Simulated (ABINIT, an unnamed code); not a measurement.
# Quasiparticle gap of BeTe (F-43m) in ABINIT

How does a plane-wave GW calculation on BeTe (F-43m) run from the first input to the gap?

Calculated with ABINIT 10.8.3; PBE and many-body steps on it, plane waves.

**What was measured.**

- Gap 2.8 eV: absolute (indirect, Gamma to X) gap, second literature value; film (quoted from earlier experiment) (quoted in “The band structure of BeTe - a combined experimental and theoretical study”, 1997, arxiv:cond-mat/9712266).

- Gap 2.7 eV: absolute (indirect, Gamma to X) gap; bulk crystal (quoted from earlier experiment) (quoted in “The band structure of BeTe - a combined experimental and theoretical study”, 1997, arxiv:cond-mat/9712266).

Report form: the programs' logs are mostly left out.

### Step 1. The starting structure

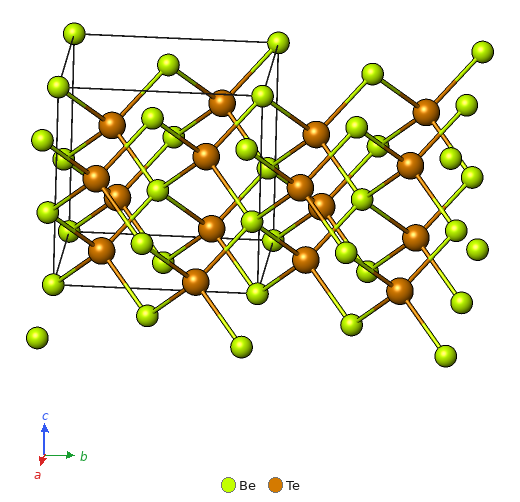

Start, viewed slightly off an axis; beryllium green, tellurium orange. 2×2×1 cells are drawn. This picture shows the conventional cell, with its axes. Bonds to atoms that aren't drawn are left out. Some periodic images of atoms are drawn too.

The cell and positions are those that the Materials Project relaxed with its own functionals (PBE, PBE+U or r2SCAN), kept fixed. Spin-orbit coupling is left out unless a step names it.

### Step 2. Ground state

This step: ABINIT 10.8.3; DFT, PBE, plane waves, norm-conserving pseudopotentials.

The ground-state density comes first.

File run.abi:

```
acell 3*1.0 Angstrom
rprim 
  -0.000000000000 2.831458787600 2.831458787600
  2.831458787600 0.000000000000 2.831458787600
  2.831458787600 2.831458787600 0.000000000000
ntypat 2
znucl 4 52
natom 2
typat 1 2
xred 
  0.000000000000 0.000000000000 0.000000000000
  0.750000000000 0.750000000000 0.750000000000
pp_dirpath "pseudos"
pseudos "Be.upf, Te.upf"
ecut 38
ngkpt 6 6 6
nshiftk 1
shiftk 0 0 0
kptopt 1
chksymbreak 0
nband 15
occopt 1
tolvrs 1e-10
nstep 60
prtwf 0
optforces 0
optstress 0
indata_prefix "in"
outdata_prefix "out"
tmpdata_prefix "tmp"
```

Run with:

```console
$ OMP_NUM_THREADS=1 mpirun -n 8 abinit run.abi > log
```

Wall time 5.3 s (8 MPI ranks of Arm Neoverse V2, shared host); peak memory 0.61 GiB.

Numbers from this step:

| Property | Result |
| --- | --- |
| total energy | -3233.7959 eV |
| gap | 2.028 eV |
| k of the valence top | 0, 0, 0 |
| k of the conduction bottom | 0.5, 0.5, 0 |
| least direct gap | 3.657 eV |

The gap is indirect, with the least direct gap 1.63 eV higher.

### Step 3. Bands along the symmetry lines

Levels along a band path, at the cheap level, show where the edges lie and whether the meshes to come will hold them.

File run.abi:

```
acell 3*1.0 Angstrom
rprim 
  -0.000000000000 2.831458787600 2.831458787600
  2.831458787600 0.000000000000 2.831458787600
  2.831458787600 2.831458787600 0.000000000000
ntypat 2
znucl 4 52
natom 2
typat 1 2
xred 
  0.000000000000 0.000000000000 0.000000000000
  0.750000000000 0.750000000000 0.750000000000
pp_dirpath "pseudos"
pseudos "Be.upf, Te.upf"
ecut 38
iscf -2
irdden 1
kptopt 0
nkpt 50
kpt 
  0.00000000 0.00000000 0.00000000
  -0.06250000 -0.06250000 0.00000000
  -0.12500000 -0.12500000 0.00000000
  -0.18750000 -0.18750000 0.00000000
  -0.25000000 -0.25000000 0.00000000
  -0.31250000 -0.31250000 0.00000000
  -0.37500000 -0.37500000 0.00000000
  -0.43750000 -0.43750000 0.00000000
  -0.50000000 -0.50000000 0.00000000
  -0.48437500 -0.48437500 0.03125000
  -0.46875000 -0.46875000 0.06250000
  -0.45312500 -0.45312500 0.09375000
  -0.43750000 -0.43750000 0.12500000
  -0.42187500 -0.42187500 0.15625000
  -0.40625000 -0.40625000 0.18750000
  -0.39062500 -0.39062500 0.21875000
  -0.37500000 -0.37500000 0.25000000
  -0.37500000 0.00000000 0.37500000
  -0.32812500 0.00000000 0.32812500
  -0.28125000 0.00000000 0.28125000
  -0.23437500 0.00000000 0.23437500
  -0.18750000 0.00000000 0.18750000
  -0.14062500 0.00000000 0.14062500
  -0.09375000 0.00000000 0.09375000
  -0.04687500 0.00000000 0.04687500
  0.00000000 0.00000000 0.00000000
  0.00000000 0.00000000 0.06250000
  0.00000000 0.00000000 0.12500000
  0.00000000 0.00000000 0.18750000
  0.00000000 0.00000000 0.25000000
  0.00000000 0.00000000 0.31250000
  0.00000000 0.00000000 0.37500000
  0.00000000 0.00000000 0.43750000
  -0.00000000 -0.00000000 0.50000000
  -0.06250000 -0.03125000 0.46875000
  -0.12500000 -0.06250000 0.43750000
  -0.18750000 -0.09375000 0.40625000
  -0.25000000 -0.12500000 0.37500000
  -0.31250000 -0.15625000 0.34375000
  -0.37500000 -0.18750000 0.31250000
  -0.43750000 -0.21875000 0.28125000
  -0.50000000 -0.25000000 0.25000000
  -0.50000000 -0.28125000 0.21875000
  -0.50000000 -0.31250000 0.18750000
  -0.50000000 -0.34375000 0.15625000
  -0.50000000 -0.37500000 0.12500000
  -0.50000000 -0.40625000 0.09375000
  -0.50000000 -0.43750000 0.06250000
  -0.50000000 -0.46875000 0.03125000
  -0.50000000 -0.50000000 0.00000000
istwfk *1
nband 17
nbdbuf 2
tolwfr 1e-08
nstep 40
prtwf 0
prtvol 0
indata_prefix "in"
outdata_prefix "out"
tmpdata_prefix "tmp"
```

Wall time 6.8 s (8 MPI ranks); peak memory 0.54 GiB; 54 s of CPU time.

This step gave:

```
gap                        : 2.028 eV
k of the valence top       : 0, 0, 0
k of the conduction bottom : -0.5, -0.5, 0
least direct gap           : 3.657 eV
```

The gap is 2.028 eV, as in the run before at this level.

The electronic bands at the labelled points (eV, zero at the top of the highest filled band):

```csv
point,band 7,band 8,band 9,band 10,band 11,band 12,band 13,band 14
Γ,-12.19,0.00,0.00,0.00,3.66,3.66,3.66,3.72
X,-10.42,-5.01,-2.57,-2.57,2.03,2.71,9.68,9.68
U,-10.44,-4.67,-3.78,-2.17,2.75,5.30,7.89,8.17
jump to K,-10.44,-4.67,-3.78,-2.17,2.75,5.30,7.89,8.17
Γ,-12.19,0.00,0.00,0.00,3.66,3.66,3.66,3.72
L,-10.89,-5.42,-1.10,-1.10,3.06,4.63,4.63,7.93
W,-10.39,-4.50,-3.60,-3.12,5.30,5.58,5.62,6.17
X,-10.42,-5.01,-2.57,-2.57,2.03,2.71,9.68,9.68
```

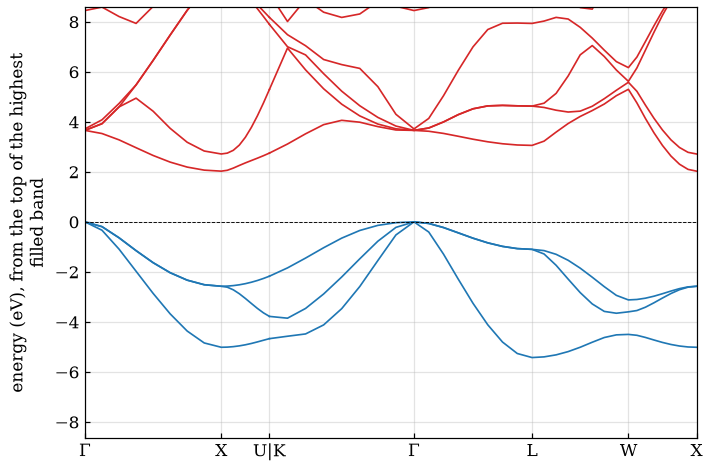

Electronic bands along the path; lines of filled and empty bands in two colours.

### Step 4. Empty states on the mesh, 6×6×6 mesh, 425 bands

The sums over transitions need many empty states on a uniform mesh; this step solves for them.

File run.abi:

```
acell 3*1.0 Angstrom
rprim 
  -0.000000000000 2.831458787600 2.831458787600
  2.831458787600 0.000000000000 2.831458787600
  2.831458787600 2.831458787600 0.000000000000
ntypat 2
znucl 4 52
natom 2
typat 1 2
xred 
  0.000000000000 0.000000000000 0.000000000000
  0.750000000000 0.750000000000 0.750000000000
pp_dirpath "pseudos"
pseudos "Be.upf, Te.upf"
ecut 38
ngkpt 6 6 6
nshiftk 1
shiftk 0 0 0
kptopt 1
chksymbreak 0
irdden 1
istwfk *1
nband 425
prtvol 0
optdriver 6
gwr_task "HDIAGO"
paral_kgb 0
occopt 1
indata_prefix "in"
outdata_prefix "out"
tmpdata_prefix "tmp"
```

Elapsed: 56 s, on 8 MPI ranks; peak memory 5.6 GiB.

This step gave:

| Property | Result |
| --- | --- |
| gap | 2.028 eV |
| k of the valence top | 0, 0, 0 |
| k of the conduction bottom | 0.5, 0.5, 0 |
| least direct gap | 3.658 eV |
| k points computed | 16 |
| lowest point of the top converged band, above the valence top | 236.7247 eV |

On this mesh the gap is 2.028 eV.

### Step 5. Screening, 6×6×6 mesh, 417 bands, screening to 326.5 eV

The RPA dielectric matrix is built and inverted for each q.

This step: RPA screening on PBE, plane waves, norm-conserving pseudopotentials.

Edit run.abi of step 4 so:

```diff
@@ -20,10 +20,11 @@
 chksymbreak 0
-irdden 1
 istwfk *1
-nband 425
-prtvol 0
-optdriver 6
-gwr_task "HDIAGO"
-paral_kgb 0
 occopt 1
+irdwfk 1
+optdriver 3
+nband 417
+ecuteps 12
+inclvkb 2
+awtr 1
+symchi 1
 indata_prefix "in"
```

The job ended after 17 min (8 MPI ranks; peak memory 8 GiB).

Numbers from this step:

| Item | Value |
| --- | --- |
| ε∞ with local fields, on this mesh, along the program's q direction | 7.303 |
| the same without local fields | 8.412 |
| plasma frequency | 24.65 eV |
| plane waves in the screening matrix | 609 |

Local fields lower ε∞ by 13 %.

### Step 6. Self-energy, 6×6×6 mesh, 417 bands, screening to 326.5 eV

The self-energy is evaluated for the states that the input lists, and the levels follow from it, in one-shot runs by the linearised quasiparticle equation.

This step: G0W0 on PBE, plane waves, norm-conserving pseudopotentials.

Edit run.abi of step 5 so:

```diff
@@ -23,8 +23,17 @@
 irdwfk 1
-optdriver 3
+optdriver 4
 nband 417
+gwcalctyp 0
+ecutsigx 38
+symsigma 1
+nkptgw 2
+kptgw 
+  0.0000000000 0.0000000000 0.0000000000
+  0.5000000000 0.5000000000 0.0000000000
+bdgw 
+  8 13
+  9 12
 ecuteps 12
-inclvkb 2
-awtr 1
-symchi 1
+irdscr 1
+ppmodel 1
 indata_prefix "in"
```

The job ended after 2.7 min (8 MPI ranks; peak memory 8.9 GiB).

This step gave:

```yaml
g0w0_gap_on_the_points_computed: 3.477 eV
starting_gap_on_the_mesh: 2.028 eV
k_of_the_valence_top: 0, 0, 0
k_of_the_conduction_bottom: 0.5, 0.5, 0
z_at_the_valence_top: 0.801
z_at_the_conduction_bottom: 0.814
least_direct_g0w0_gap_on_the_computed_points: 5.352 eV
```

The gap on the mesh goes from 2.03 eV to 3.48 eV, a correction of +1.45 eV.

Limits: finite bands, cutoff and mesh; exchange with frozen shells missing; no spin-orbit coupling. v1 is the top filled band, c1 the lowest empty one. The levels before and after the correction (eV, zero at the valence-band top of each column):

```csv
,conduction bottom,valence top
Kohn-Sham,2.03,0.00
G0W0,3.48,0.00
```

```csv
,level,energy (eV)
Kohn-Sham,Γ v3-v1,0.000
Kohn-Sham,Γ c1-c3,3.658
Kohn-Sham,(0.5 0.5 0) v2-v1,-2.574
Kohn-Sham,(0.5 0.5 0) c1,2.028
Kohn-Sham,(0.5 0.5 0) c2,2.714
G0W0,Γ v3-v1,0.000
G0W0,Γ c1-c3,5.352
G0W0,(0.5 0.5 0) v2-v1,-2.549
G0W0,(0.5 0.5 0) c1,3.477
G0W0,(0.5 0.5 0) c2,4.302
```

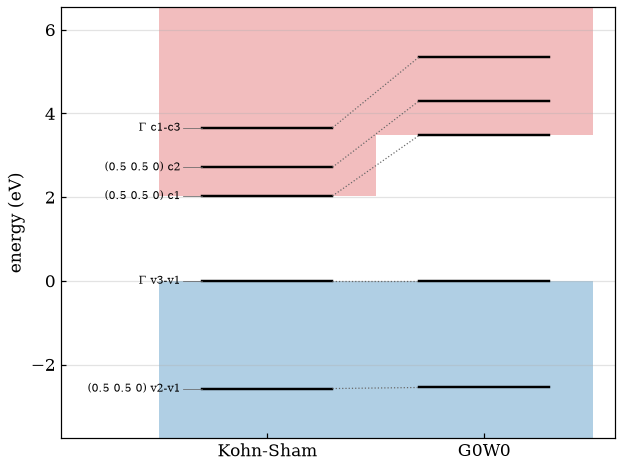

Levels before and after the correction. Shaded: valence and conduction bands.

### Step 7. Where the time went

Times are wall times on 8 MPI ranks of Arm Neoverse V2, shared host, good to a factor of about two.

```csv
step,time,share,memory (GiB)
ground state,5.3 s,0 %,0.61
bands along the symmetry lines,6.8 s,1 %,0.54
empty states on the mesh,56 s,5 %,5.6
screening,17 min,81 %,8.0
self-energy,2.7 min,13 %,8.9
```

### Step 8. What came out

```yaml
pbe_gap: 2.03 eV, indirect
g0w0_gap_on_the_mesh: 3.48 eV
gw_settings: 6×6×6 mesh, 417 bands, screening to 326.5 eV, Godby-Needs plasmon pole
known_limits: not at the basis limit; exchange with frozen shells missing; no spin-orbit coupling
```

**Reading.** G0W0 moves the gap on the mesh from 2.03 eV to 3.48 eV (+1.45 eV), with Z of 0.80 and 0.81 at the edges. Local fields lower the RPA ε∞ on this mesh from 8.41 to 7.30. Only 2 of the mesh's irreducible points were corrected, so a valley elsewhere could overtake. The dearest step here is «screening». Against experiment, by G0W0@PBE: the gap of 3.48 eV lies +0.68 eV from the measured 2.8 eV (indirect, quoted 1997); the gap of 3.48 eV lies +0.78 eV from the measured 2.7 eV (indirect, quoted 1997). The calculation has static nuclei and no excitons; a measured gap holds zero-point and thermal motion, which mostly lowers it. A miss this large is more than these effects usually give: tightly bound excitons can cover part of it, absorption edges can read low, one-shot GW can overshoot, and the runs shown don't tell these apart. With atoms this heavy the missing spin-orbit coupling can matter too. Bands and cutoff are finite, so the gap is not at the basis limit. The miss can reach some tenths of an eV and take either sign; the mesh is an error of its own. In the G0W0 run levels were corrected at 2 k points alone, so a gap called «on the mesh» is the least over those, and an edge elsewhere would be missed. The norm-conserving file of at least one element keeps a d shell over frozen s and p shells of the same row. Exchange with those shells is missing from the self-energy, an error of 0.3 to 0.9 eV in cases checked, whose sign depends on which edge lies on those atoms.

[Paths, hosts, dates, memory and timing lines, banners, echoed tables and standing remarks are left out of the program output.]

[Logs are printed without paths, hosts, clocks, repeated set-up lines and the standing remarks that a program may print on its own settings, such as how far it seeks lower states.]

[Runs of the session that timed out or met a known fault of the program may be left out.]

[Hosts, paths, dates, database ids (printed as entryN), source tags and the programs' standing remarks are cut or masked in the printed files.]

[G0W0 gaps are taken among the corrected bands and points alone; a level outside them can change the order at an edge.]

[Where the unnamed code stands beside ABINIT at settings called matched, ABINIT's density can come from a denser mesh and the files from another edition; pairs whose starting gaps differed by over 0.03 eV were left out, so agreement reads better than it is.]
